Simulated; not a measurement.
Geometry relaxation of Ti

System: Ti (P6₃/mmc, 2 atoms in the cell).
Method: DFT LDA, scalar-relativistic, plane waves, PAW, PAW set soft_1, no spin polarisation.

The structure derives from an entry of the Crystallography Open Database. Figures and captions count atoms from 1; the log counts them from 0 in places.

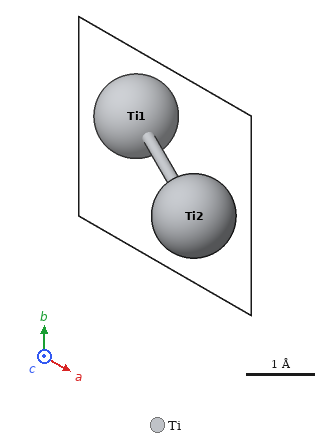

**Figure 1.** The starting structure (ball-and-stick view of the cell of the calculation, along the c axis; atoms are numbered from 1 in the order of the input). An atom can appear more than once, as a periodic image. Near neighbours in the periodic cell (some may lie outside the picture): Ti has 12 Ti at 2.90 to 2.95 Å.

**Input**
```yaml
crystal:
  lattice:
    - [2.9499978604, 0.0, 0.0]
    - [-1.4749989302, 2.5547730882, 0.0]
    - [0.0, 0.0, 4.686]
  atoms:
    - { symbol: Ti, position: [0.3333333333, 0.6666666667, 0.25] }
    - { symbol: Ti, position: [0.6666666667, 0.3333333333, 0.75] }
basis:
  ecutwfc: 420
kpoints:
  mp_grid: { grid: [9, 9, 4] }
hamiltonian:
  xc: lda
  pseudopotentials: { kind: paw, paw: { folder: soft_1 } }
scf:
  occupations: { method: gaussian, width: 0.1 }
output:
  forces: true
  stress: true
  eigenvalues: true
relax:
  adjacent_minimum: "off"
  f_tol: 0.05
  max_steps: 80
  cell: { stress_tol: 0.5 }
```

Launched with:
```bash
dft run input.yaml --threads 1 --pin off --max-ram 3072MiB --backend cpu --events-out ev --progress --plain --runs-dir out
```

**The program's output**
```
Warning: [file] the record states the generating functional pbe (its physics header spells it `PBE`), which answers neither for hamiltonian.xc's functional nor for the lda family's — results may be inconsistent (PPs are generated against a specific XC)
Engine: dft, x86_64-unknown-linux-gnu
Pseudopotentials: kind: paw
Pseudopotential: Ti, paw, valence charge 12, recommended cutoff 420 eV (normal), [file]
Functional definition: SPW92
  exchange = slater_x
  correlation = pw_c
Crystal: 2 atoms, lattice volume = 35.316 Å³
Basis set: ecut = 420 eV, 687 PW (Γ)
Bands: 16, of which v1, the nominal top of the filled ones, is band 12 counted from 1 (11 counted from 0)
Symmetry: 24 space group operations
Space group: P63/mmc (ITA 194), of the structure as read, at distance tolerance 3.3e-5 Å
k-points: 36 of 324
Non-local potential: Ti, projectors of the file, l = 0: 3, l = 1: 2, l = 2: 3, l = 3: 1
PAW form: soft (Blöchl's): semilocal exchange-correlation on the pseudo side does not see the compensation charge
PAW frozen core: Ti, regenerated for the run's functional, and the local potential with it (the file was generated under x = pbe(κ = 0.804, μ = 0.2195149727645171), c = pbe(β = 0.06672455060314922))
PAW one-centre angular grid: Ti, 590 points (default); XC on 64 Gauss nodes
Initial density: superposition of atomic densities (chi_scale 0.1, normalization cell)
Initial wavefunctions: pseudopotential atomic-orbital guess
Functional: x = slater, c = lda
SCF iter   1: F=—  HF=-4900.964198 eV  |F-HF|=—  |Δ(HF+E_count)|=         —  Δρ=6.07e-2  dr2=1.34e0  ethr=3.10e-3  ⟨swp⟩=3.5  Hψ=2216  notcnv=0
preconditioner: auto → none  [metal: Δε(μ)=0.021 eV  Ē_g=3.075 eV  σ=0.100 eV  W_gap=0.12  n_scr=8 (ndim 8)  ℏωp=17.7 eV  f_vac=0.000  D(μ)=1.86/eV (n_scr^D=22)  sad-step TF]
SCF iter   2: F=—  HF=-4900.640382 eV  |F-HF|=—  |Δ(HF+E_count)|=   3.24e-1  Δρ=3.02e-2  dr2=3.55e-1  ethr=3.10e-3  ⟨swp⟩=2.6  Hψ=1172  notcnv=0  defer=2
SCF iter   3: F=—  HF=-4900.526370 eV  |F-HF|=—  |Δ(HF+E_count)|=   1.14e-1  Δρ=1.66e-3  dr2=7.63e-4  ethr=1.48e-3  ⟨swp⟩=2.2  Hψ=905  notcnv=0  defer=2
SCF iter   4: F=—  HF=-4900.526805 eV  |F-HF|=—  |Δ(HF+E_count)|=   4.35e-4  Δρ=4.27e-4  dr2=4.96e-5  ethr=3.18e-6  ⟨swp⟩=2.0  Hψ=942  notcnv=0  defer=2
SCF iter   5: F=—  HF=-4900.526803 eV  |F-HF|=—  |Δ(HF+E_count)|=   2.48e-6  Δρ=9.33e-5  dr2=2.01e-6  ethr=2.07e-7  ⟨swp⟩=2.6  Hψ=933  notcnv=0  defer=2
SCF iter   6: F=-4900.526803 eV  HF=-4900.526803 eV  |F-HF|=2.45e-8  |Δ(HF+E_count)|=   1.53e-7  Δρ=1.25e-5  dr2=3.37e-8  ethr=4.17e-10  ⟨swp⟩=5.3  Hψ=2718  notcnv=0
SCF 1 converged in 6 iterations: F = -4900.526803 eV  dr2 = 3.37e-8
  greatest PAW one-centre occupation: 0.998 electrons in one spin orbital (limit 2), on the Ti atom at site 1 (counted from 0), in its partial waves of l = 0
relax step   1: F+E_penalty+E_count = -4900.52680283 eV  Δ(F+E_penalty+E_count) = +0.000e0 eV  max|allowed force component| = 1.665e-16 eV/Å  Δτ_max = 0.0000 Å  P = -10.065 GPa  Ω = 35.316 Å³  (6 SCF iters, dr2 threshold 1.00e-7 eV, accepted)
Crystal: 2 atoms, lattice volume = 30.634 Å³
Basis set: ecut = 420 eV, 603 PW (Γ)
Initial density: handed on by an earlier stage of this run
Initial wavefunctions: those handed on with the density
iter 1 solved again at ethr=4.23e-5 eV; its pass at ethr=3.10e-3 eV (dr2=1.02e-2 eV) is discarded
SCF iter   1: F=—  HF=-4900.599804 eV  |F-HF|=—  |Δ(HF+E_count)|=         —  Δρ=5.98e-3  dr2=1.03e-2  ethr=4.23e-5  ⟨swp⟩=1.0  Hψ=3666  notcnv=0
preconditioner: auto → none  [metal: Δε(μ)=0.095 eV  Ē_g=3.128 eV  σ=0.100 eV  W_gap=0.46  n_scr=8 (ndim 8)  ℏωp=19.0 eV  f_vac=0.000  D(μ)=1.72/eV (n_scr^D=22)]
SCF iter   2: F=—  HF=-4900.599533 eV  |F-HF|=—  |Δ(HF+E_count)|=   2.71e-4  Δρ=2.37e-3  dr2=5.77e-4  ethr=4.23e-5  ⟨swp⟩=3.0  Hψ=1023  notcnv=0
SCF iter   3: F=—  HF=-4900.600538 eV  |F-HF|=—  |Δ(HF+E_count)|=   1.01e-3  Δρ=7.33e-4  dr2=5.38e-5  ethr=2.40e-6  ⟨swp⟩=2.0  Hψ=703  notcnv=0
SCF iter   4: F=—  HF=-4900.600720 eV  |F-HF|=—  |Δ(HF+E_count)|=   1.82e-4  Δρ=5.96e-5  dr2=1.12e-6  ethr=2.24e-7  ⟨swp⟩=2.0  Hψ=720  notcnv=0
iter 5 did not close the SCF: its close was put off for the readings that it lacked (scf_convergence_deferred on its scf_iter line)
SCF iter   5: F=-4900.600720 eV  HF=-4900.600720 eV  |F-HF|=2.02e-10  |Δ(HF+E_count)|=   3.48e-7  Δρ=1.65e-6  dr2=5.11e-10  ethr=4.66e-9  ⟨swp⟩=2.0  Hψ=697  notcnv=0
SCF iter   6: F=-4900.600720 eV  HF=-4900.600720 eV  |F-HF|=2.64e-11  |Δ(HF+E_count)|=  5.46e-11  Δρ=4.74e-7  dr2=4.00e-11  ethr=2.13e-12  ⟨swp⟩=1.0  Hψ=1738  notcnv=0
SCF 2 converged in 6 iterations: F = -4900.600720 eV  dr2 = 4.00e-11
relax step   2: F+E_penalty+E_count = -4900.60071979 eV  Δ(F+E_penalty+E_count) = -7.392e-2 eV  max|allowed force component| = 1.665e-16 eV/Å  Δτ_max = 0.0000 Å  P = +6.959 GPa  Ω = 30.634 Å³  energy of the carried Pulay correction = +6.645e-4 eV  (6 SCF iters, dr2 threshold 2.00e-7 eV, accepted)
Crystal: 2 atoms, lattice volume = 32.391 Å³
Basis set: ecut = 420 eV, 627 PW (Γ)
iter 1 solved again at ethr=5.40e-6 eV; its pass at ethr=3.10e-3 eV (dr2=1.30e-3 eV) is discarded
SCF iter   1: F=—  HF=-4900.632371 eV  |F-HF|=—  |Δ(HF+E_count)|=         —  Δρ=2.12e-3  dr2=1.34e-3  ethr=5.40e-6  ⟨swp⟩=1.0  Hψ=3648  notcnv=0
preconditioner: auto → none  [metal: Δε(μ)=0.075 eV  Ē_g=2.946 eV  σ=0.100 eV  W_gap=0.37  n_scr=8 (ndim 8)  ℏωp=18.5 eV  f_vac=0.000  D(μ)=1.74/eV (n_scr^D=22)]
SCF iter   2: F=—  HF=-4900.632522 eV  |F-HF|=—  |Δ(HF+E_count)|=   1.52e-4  Δρ=9.50e-4  dr2=9.95e-5  ethr=5.40e-6  ⟨swp⟩=3.0  Hψ=1026  notcnv=0
SCF iter   3: F=—  HF=-4900.632706 eV  |F-HF|=—  |Δ(HF+E_count)|=   1.84e-4  Δρ=2.37e-4  dr2=6.97e-6  ethr=4.15e-7  ⟨swp⟩=2.0  Hψ=703  notcnv=0
iter 4 did not close the SCF: its close was put off for the readings that it lacked (scf_convergence_deferred on its scf_iter line)
SCF iter   4: F=-4900.632731 eV  HF=-4900.632732 eV  |F-HF|=1.06e-7  |Δ(HF+E_count)|=   2.55e-5  Δρ=2.32e-5  dr2=1.88e-7  ethr=2.90e-8  ⟨swp⟩=2.0  Hψ=732  notcnv=0
iter 5 did not close the SCF: its close was put off for the readings that it lacked (scf_convergence_deferred on its scf_iter line)
SCF iter   5: F=-4900.632731 eV  HF=-4900.632731 eV  |F-HF|=1.47e-10  |Δ(HF+E_count)|=   6.43e-8  Δρ=1.08e-6  dr2=2.27e-10  ethr=7.81e-10  ⟨swp⟩=2.0  Hψ=697  notcnv=0
SCF iter   6: F=-4900.632731 eV  HF=-4900.632731 eV  |F-HF|=2.73e-12  |Δ(HF+E_count)|=  2.73e-12  Δρ=1.87e-7  dr2=5.94e-12  ethr=1.00e-12  ⟨swp⟩=1.0  Hψ=1724  notcnv=0
SCF 3 converged in 6 iterations: F = -4900.632731 eV  dr2 = 5.94e-12
relax step   3: F+E_penalty+E_count = -4900.63273145 eV  Δ(F+E_penalty+E_count) = -3.201e-2 eV  max|allowed force component| = 1.665e-16 eV/Å  Δτ_max = 0.0000 Å  P = -0.769 GPa  Ω = 32.391 Å³  energy of the carried Pulay correction = +4.042e-4 eV  (6 SCF iters, dr2 threshold 2.00e-7 eV, accepted)
Crystal: 2 atoms, lattice volume = 32.210 Å³
iter 1 solved again at ethr=6.00e-8 eV; its pass at ethr=3.10e-3 eV (dr2=1.44e-5 eV) is discarded
SCF iter   1: F=—  HF=-4900.633273 eV  |F-HF|=—  |Δ(HF+E_count)|=         —  Δρ=2.49e-4  dr2=1.94e-5  ethr=6.00e-8  ⟨swp⟩=2.0  Hψ=3663  notcnv=0
preconditioner: auto → none  [metal: Δε(μ)=0.077 eV  Ē_g=2.972 eV  σ=0.100 eV  W_gap=0.37  n_scr=8 (ndim 8)  ℏωp=18.5 eV  f_vac=0.000  D(μ)=1.69/eV (n_scr^D=22)]
SCF iter   2: F=—  HF=-4900.633272 eV  |F-HF|=—  |Δ(HF+E_count)|=   7.98e-7  Δρ=1.03e-4  dr2=1.27e-6  ethr=6.00e-8  ⟨swp⟩=2.7  Hψ=984  notcnv=0
SCF iter   3: F=—  HF=-4900.633274 eV  |F-HF|=—  |Δ(HF+E_count)|=   1.64e-6  Δρ=2.99e-5  dr2=1.07e-7  ethr=5.28e-9  ⟨swp⟩=2.0  Hψ=690  notcnv=0
iter 4 did not close the SCF: its close was put off for the readings that it lacked (scf_convergence_deferred on its scf_iter line)
SCF iter   4: F=-4900.633274 eV  HF=-4900.633274 eV  |F-HF|=9.68e-10  |Δ(HF+E_count)|=   2.96e-7  Δρ=2.85e-6  dr2=2.51e-9  ethr=4.45e-10  ⟨swp⟩=2.0  Hψ=719  notcnv=0
iter 5 did not close the SCF: its close was put off for the readings that it lacked (scf_convergence_deferred on its scf_iter line)
SCF iter   5: F=-4900.633274 eV  HF=-4900.633274 eV  |F-HF|=3.09e-11  |Δ(HF+E_count)|=  3.82e-10  Δρ=4.39e-7  dr2=4.12e-11  ethr=1.05e-11  ⟨swp⟩=2.0  Hψ=695  notcnv=0
SCF iter   6: F=-4900.633274 eV  HF=-4900.633274 eV  |F-HF|=1.82e-12  |Δ(HF+E_count)|=  2.00e-11  Δρ=1.95e-8  dr2=2.72e-14  ethr=1.00e-12  ⟨swp⟩=1.1  Hψ=1333  notcnv=0
SCF 4 converged in 6 iterations: F = -4900.633274 eV  dr2 = 2.72e-14
relax step   4: F+E_penalty+E_count = -4900.63327403 eV  Δ(F+E_penalty+E_count) = -5.426e-4 eV  max|allowed force component| = 1.388e-16 eV/Å  Δτ_max = 0.0000 Å  P = -0.050 GPa  Ω = 32.210 Å³  energy of the carried Pulay correction = +4.303e-4 eV  (6 SCF iters, dr2 threshold 2.00e-7 eV, accepted)
Initial wavefunctions: pseudopotential atomic-orbital guess (no wavefunctions were taken with the density)
iter 1 solved again at ethr=2.53e-9 eV; its pass at ethr=3.10e-3 eV (dr2=6.08e-7 eV) is discarded
SCF iter   1: F=—  HF=-4900.632752 eV  |F-HF|=—  |Δ(HF+E_count)|=         —  Δρ=1.06e-4  dr2=3.80e-7  ethr=2.53e-9  ⟨swp⟩=2.8  Hψ=3871  notcnv=0
preconditioner: auto → none  [metal: Δε(μ)=0.077 eV  Ē_g=2.971 eV  σ=0.100 eV  W_gap=0.37  n_scr=8 (ndim 8)  ℏωp=18.5 eV  f_vac=0.000  D(μ)=1.70/eV (n_scr^D=22)]
SCF iter   2: F=—  HF=-4900.632752 eV  |F-HF|=—  |Δ(HF+E_count)|=   1.41e-7  Δρ=5.21e-5  dr2=9.05e-8  ethr=1.58e-9  ⟨swp⟩=1.0  Hψ=576  notcnv=0
iter 3 did not close the SCF: its close was put off for the readings that it lacked (scf_convergence_deferred on its scf_iter line)
SCF iter   3: F=-4900.632752 eV  HF=-4900.632752 eV  |F-HF|=9.38e-10  |Δ(HF+E_count)|=   5.58e-8  Δρ=2.18e-6  dr2=1.14e-9  ethr=3.77e-10  ⟨swp⟩=1.2  Hψ=654  notcnv=0
iter 4 did not close the SCF: its close was put off for the readings that it lacked (scf_convergence_deferred on its scf_iter line)
SCF iter   4: F=-4900.632752 eV  HF=-4900.632752 eV  |F-HF|=9.09e-13  |Δ(HF+E_count)|=  5.00e-10  Δρ=5.67e-7  dr2=2.12e-11  ethr=4.75e-12  ⟨swp⟩=2.3  Hψ=935  notcnv=0
iter 5 did not close the SCF: its close was put off for the readings that it lacked (scf_convergence_deferred on its scf_iter line)
SCF iter   5: F=-4900.632752 eV  HF=-4900.632752 eV  |F-HF|=0.00e0  |Δ(HF+E_count)|=  6.37e-12  Δρ=8.44e-8  dr2=6.39e-13  ethr=1.00e-12  ⟨swp⟩=1.0  Hψ=576  notcnv=0
iter 6 did not close the SCF: its close was put off for the readings that it lacked (scf_convergence_deferred on its scf_iter line)
SCF iter   6: F=-4900.632752 eV  HF=-4900.632752 eV  |F-HF|=9.09e-13  |Δ(HF+E_count)|=  1.82e-12  Δρ=5.63e-9  dr2=4.54e-15  ethr=1.00e-12  ⟨swp⟩=1.0  Hψ=576  notcnv=0
SCF iter   7: F=-4900.632752 eV  HF=-4900.632752 eV  |F-HF|=1.82e-12  |Δ(HF+E_count)|=  1.82e-12  Δρ=6.91e-10  dr2=8.55e-17  ethr=1.00e-12  ⟨swp⟩=1.0  Hψ=1296  notcnv=0
SCF 5 converged in 7 iterations: F = -4900.632752 eV  dr2 = 8.55e-17
relax step   5: F+E_penalty+E_count = -4900.63275177 eV  Δ(F+E_penalty+E_count) = +5.223e-4 eV  max|allowed force component| = 1.480e-16 eV/Å  Δτ_max = 0.0000 Å  P = -0.040 GPa  Ω = 32.210 Å³  stress off target by 1.27e-1 GPa  SCF on the basis re-selected at this cell (its energy is not comparable with the rows above)  (7 SCF iters)
```

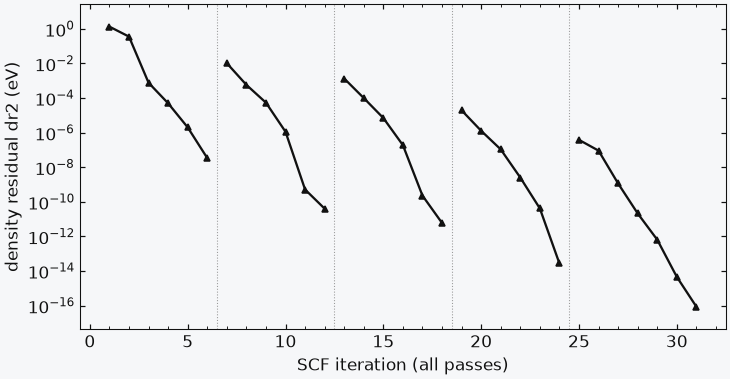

**Figure 2.** Convergence of the self-consistent field: density residual dr2 against the SCF iteration. The dotted lines part the SCF passes of the relaxation: geometry steps, rejected trials and re-solves on a re-selected basis. The 5 passes take 6 to 7 iterations each, 31 in all.

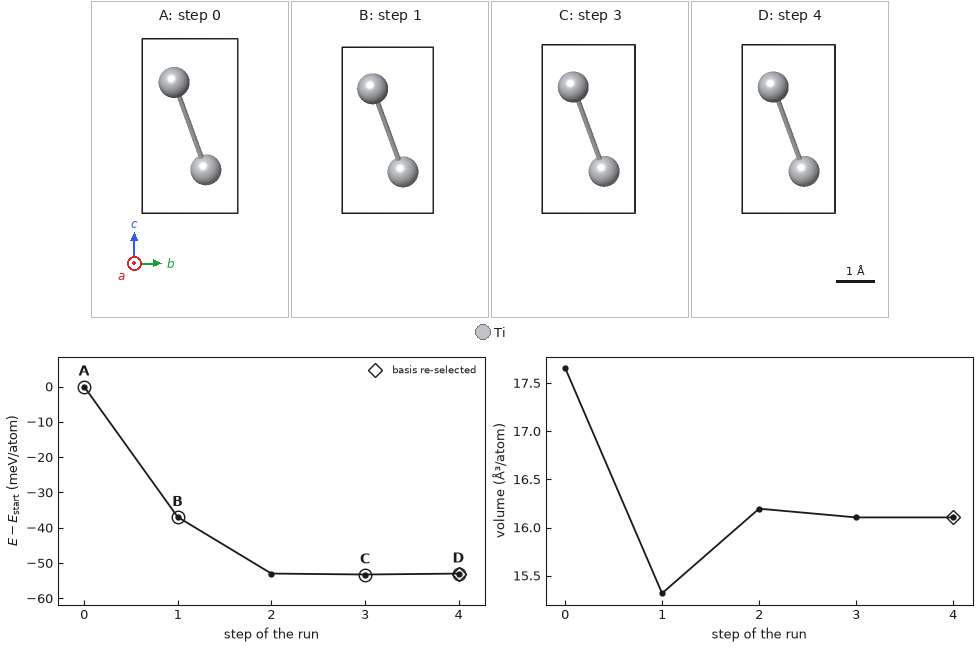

**Figure 3.** Frames of the relaxation (ball-and-stick view of the cell of the calculation, along the a axis) above the curves, on which the letters mark them (the first geometry is step 0 here and step 1 in the log).

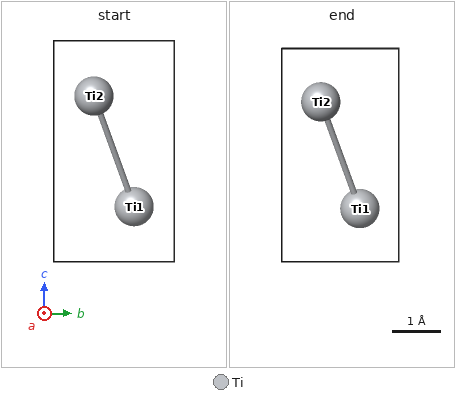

**Figure 4.** Before (left) and after (right) the relaxation, at one scale (ball-and-stick view of the cell of the calculation, along the a axis). The atoms keep their places relative to the cell (all moves are under 0.005 Å). Cell: a = b 2.950 → 2.868 Å (−2.8 %), c 4.686 → 4.523 Å (−3.5 %). Volume −8.8 %. Distances before and after: Ti1–Ti2 2.897 → 2.803 Å, Ti1–Ti1 2.950 → 2.868 Å. The space group stays P6_3/mmc (No. 194). The energy falls by 53.2 meV per atom in 3 geometry steps. All forces vanish by symmetry, so only the cell relaxes. The pressure goes from −10.06 to −0.04 GPa. A last SCF at the same geometry on a re-selected plane-wave basis shifts the energy by +0.3 meV per atom. (Atoms are counted from 1 in the order of the input.)

```
basis re-selected at this cell: Δ(F+E_penalty+E_count) = +5.223e-4 eV, ΔP = +0.011 GPa vs the last step (what re-selecting the basis moved, of the pressure what is left beyond the Pulay correction that the steps carried, after the strain that the cell walked since its last selection, with what the two solves' SCF thresholds leave and, on support functions, any second-order correction that the steps lacked; it is no measure of the basis error at this ecutwfc). This SCF's stress stands 1.27e-1 GPa from its target on what of the cell is left free (relax.cell.stress_tol is 5.00e-1 GPa) and its largest allowed force component is 1.48e-16 eV/Å (relax.f_tol is 5.00e-2 eV/Å): within both
SCF converged after 7 iterations
Free energy (F): -4900.632752 eV
Harris-Foulkes:  -4900.632752 eV  (|F-HF|=1.82e-12)
Internal energy: -4900.624272 eV  (E = F + TS)
E sigma→0 (E₀):  -4900.628512 eV
Entropy (-TS):   -0.008480 eV (-4.240 meV/atom)
Fermi energy:    14.154726 eV
--- Per-component energies (eV) ---
  E_band       = -288.324408
  E_kinetic    = 565.711539
  E_local      = -1671.113523  (includes V_loc(G=0)·N_el)
  E_nonlocal   = 130.177806
  E_hartree    = 664.654939
  E_xc         = -231.237437
  E_vxc        = -291.363475  (∫ρ·V_xc dr)
  E_paw        = -1988.423518  (= ΣΔE_a)
  E_vpaw       = -351.046480  (= ΣTr[D̂ρ^β])
  E_aug_tail   = -0.000153  (compensation charges beyond the density's cutoff)
  E_ewald      = -2371.045826
  E_core_change = 0.651901  (= ΣΔE_core)
  E_smearing   = -0.008480  (= −TS)
  E_closure    = -0.000000  (closes the sum)
  Σ components = -4900.632752   (vs F -4900.632752, Δ=0.00e0)
--- Forces (eV/Å), atoms counted from 1 ---
  atom   1  Ti     0.00000000    -0.00000000     0.00000000
  atom   2  Ti     0.00000000     0.00000000     0.00000000
  max |Σ_I F_I| component: 7.40e-17 eV/Å
--- Stress (GPa, compression-positive) ---
        0.004159      -0.000000       0.000000
        0.000000       0.004159       0.000000
        0.000000       0.000000      -0.126949
  P = ⅓ Tr σ = -0.0395 GPa (-0.395 kbar)
--- Band table (eV; the first three rows and the last of 36) ---
  k-point 0: bands = ["-41.9427", "-41.7437", "-18.9596", "-18.1318", "-18.1318", "-18.0209", "-17.9988", "-17.9988", "7.9285", "11.3264", "14.9639", "14.9639", "15.1442", "15.3214", "15.5301", "15.5301"]
  k-point 1: bands = ["-41.9140", "-41.7733", "-18.8275", "-18.1643", "-18.1125", "-18.1125", "-18.0184", "-18.0184", "8.4830", "11.0920", "14.5415", "14.7891", "14.7891", "14.8426", "15.2480", "15.2480"]
  k-point 2: bands = ["-41.8442", "-41.8442", "-18.5015", "-18.5015", "-18.0655", "-18.0655", "-18.0655", "-18.0655", "9.8823", "9.8823", "14.2938", "14.2938", "14.8505", "14.8505", "14.8505", "14.8505"]
  k-point 35: bands = ["-41.7291", "-41.7291", "-18.7232", "-18.7232", "-18.4844", "-18.4844", "-18.1504", "-18.1504", "12.8506", "12.8506", "12.9874", "12.9874", "14.0346", "14.0346", "15.9726", "15.9726"]
--- Relaxed structure (4 steps of the walk, 4 accepted, 1 SCFs on fresh bases) ---
  F+E_penalty+E_count = -4900.63275177 eV   max|allowed force component| = 1.480e-16 eV/Å   (the final SCF, on the basis selected at the relaxed cell)
  cell:  # Å, volume = 32.2098 Å³
    - [2.8676284262873293, -4.605498474567598e-34, 0.0]
    - [-1.4338142131436646, 2.4834390657792182, 0.0]
    - [0.0, 0.0, 4.522842349671366]
  atoms:
    - { symbol: Ti, position: [0.33333333333333326, 0.6666666666666665, 0.24999999999999997] }
    - { symbol: Ti, position: [0.6666666666666665, 0.33333333333333326, 0.75] }
```

**Trajectory as extended XYZ (Å, eV, eV/Å), 5 frames, from step=1 to step=5**
```
2
Lattice="2.9500 0.0000 0.0000 -1.4750 2.5548 0.0000 0.0000 0.0000 4.6860" Properties=species:S:1:pos:R:3:forces:R:3 step=1 energy=-4900.52680 pressure_GPa=-10.06
Ti    0.0000    1.7032    1.1715    0.0000   0.0000   0.0000
Ti    1.4750    0.8516    3.5145    0.0000   0.0000   0.0000
2
Lattice="2.8168 0.0000 0.0000 -1.4084 2.4394 0.0000 0.0000 0.0000 4.4581" Properties=species:S:1:pos:R:3:forces:R:3 step=2 energy=-4900.60072 pressure_GPa=6.96
Ti    0.0000    1.6263    1.1145    0.0000   0.0000   0.0000
Ti    1.4084    0.8131    3.3436    0.0000   0.0000   0.0000
2
Lattice="2.8716 0.0000 0.0000 -1.4358 2.4869 0.0000 0.0000 0.0000 4.5358" Properties=species:S:1:pos:R:3:forces:R:3 step=3 energy=-4900.63273 pressure_GPa=-0.77
Ti    0.0000    1.6579    1.1340    0.0000   0.0000   0.0000
Ti    1.4358    0.8289    3.4019    0.0000   0.0000   0.0000
2
Lattice="2.8676 0.0000 0.0000 -1.4338 2.4834 0.0000 0.0000 0.0000 4.5228" Properties=species:S:1:pos:R:3:forces:R:3 step=4 energy=-4900.63327 pressure_GPa=-0.05
Ti    0.0000    1.6556    1.1307    0.0000   0.0000   0.0000
Ti    1.4338    0.8278    3.3921    0.0000   0.0000   0.0000
2
Lattice="2.8676 0.0000 0.0000 -1.4338 2.4834 0.0000 0.0000 0.0000 4.5228" Properties=species:S:1:pos:R:3:forces:R:3 step=5 energy=-4900.63275 pressure_GPa=-0.04
Ti    0.0000    1.6556    1.1307    0.0000   0.0000   0.0000
Ti    1.4338    0.8278    3.3921    0.0000   0.0000   0.0000
```

**Key numbers**

- outcome: converged
- space group (tolerance 0.01 Å): P6₃/mmc (194)
- electrons treated: 24
- free energy: −4900.6328 eV
- Fermi energy: 14.155 eV
- gap on the k-point mesh: none (metallic)
- pressure: −0.04 GPa
- final volume: 32.21 Å³
- largest force (length of the vector) at the end: under 0.001 eV/Å
- final cell: a = 2.868 Å, b = 2.868 Å, c = 4.523 Å, α = 90.00°, β = 90.00°, γ = 120.00°
- hardware: 1 thread of Intel Xeon (Granite Rapids), 32 GiB of memory available, shared host
- wall time: 3.3 s
- peak memory: 0.33 GiB

**Remarks**

Warnings of the run: the PAW datasets were made with another functional.
